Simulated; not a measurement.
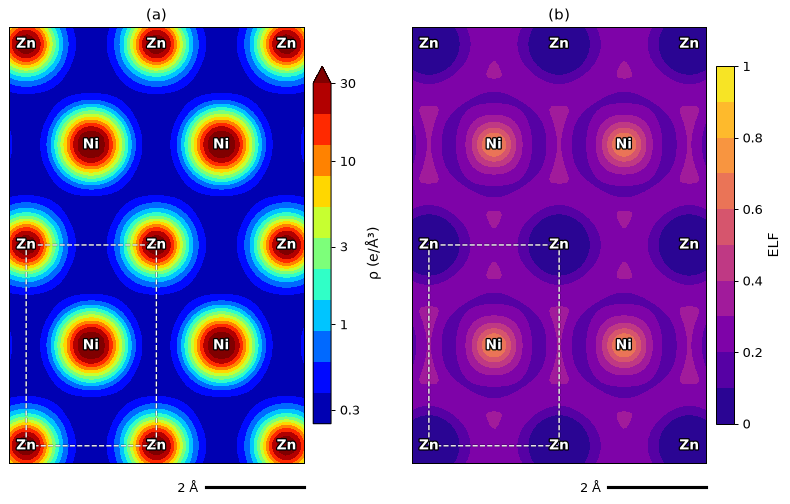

Figure. ZnNi. (a) valence pseudo-density; (b) electron localisation function on the (011̄) plane of the conventional cell.

Space group P4/mmm; a structure from a database of computed crystals, not necessarily the ambient phase; computed pressure about 18 GPa in this cell; computed without spin polarisation.

These are results of an electronic-structure code, DFT PBE, scalar-relativistic, plane waves, PAW, not measurements.

The density is the valence pseudo-density of a PAW calculation; it isn't the true density close to the nuclei.

Input file:

```
crystal:
  lattice:
    - [1.8651528935, -1.8763780509, 0.2062372034]
    - [1.8651528935, 1.8763780509, 0.2062372034]
    - [-0.3425015679, 0.0, 3.0977230728]
  atoms:
    - { symbol: Zn, position: [0.5, 0.5, 0.5] }
    - { symbol: Ni, position: [0.0, 0.0, 0.0] }
basis:
  ecutwfc: 520.0
kpoints:
  mp_grid: { grid: [16, 16, 14] }
hamiltonian:
  xc: pbe
scf:
  occupations: { method: gaussian, width: 0.15 }
output:
  forces: true
  stress: true
  eigenvalues: true
  write_density: true
  write_potential: true
  elf: true
  volumetric_format: npy
```

Run with:

```sh
dft run input.yaml --threads 2 --pin off --max-ram 4096MiB --backend cpu --events-out ev --progress --plain --runs-dir out
```

Below, planes, directions and counts refer to the conventional cell (a = 2.65 Å, b = 2.65 Å, c = 3.12 Å, α = 90.00°, β = 90.00°, γ = 90.00°).

### What do the fields say about this system?

The section cuts through Zn and Ni sites. Zn–Ni (2.44 Å): the density is about 0.33 e/Å³ at the midpoint; the ELF is about 0.25 at the midpoint; no shared electron pair shows on this line. Zn–Zn (2.65 Å): ρ is about 0.28 e/Å³ halfway; the ELF is about 0.25 at the midpoint; no shared electron pair shows on this line. Ni–Ni (2.65 Å): ρ at the midpoint is about 0.29 e/Å³; the ELF is about 0.30 at the midpoint. Between the atoms the lowest density in this plane is 0.25 e/Å³. The features right at Ni lie inside the PAW spheres, where the map follows smoothed inner orbitals and isn't to be read closely.

### Does the calculation make it a metal, or give it a gap?

It is gapless in this calculation (a metal or semimetal).

The PBE single point behind this (2 atoms in its input) took 12 s (wall time) on 2 threads of Intel Xeon Platinum 8488C (Sapphire Rapids), with a peak memory of 0.75 GiB. The host was shared with other jobs. The program was a development build.
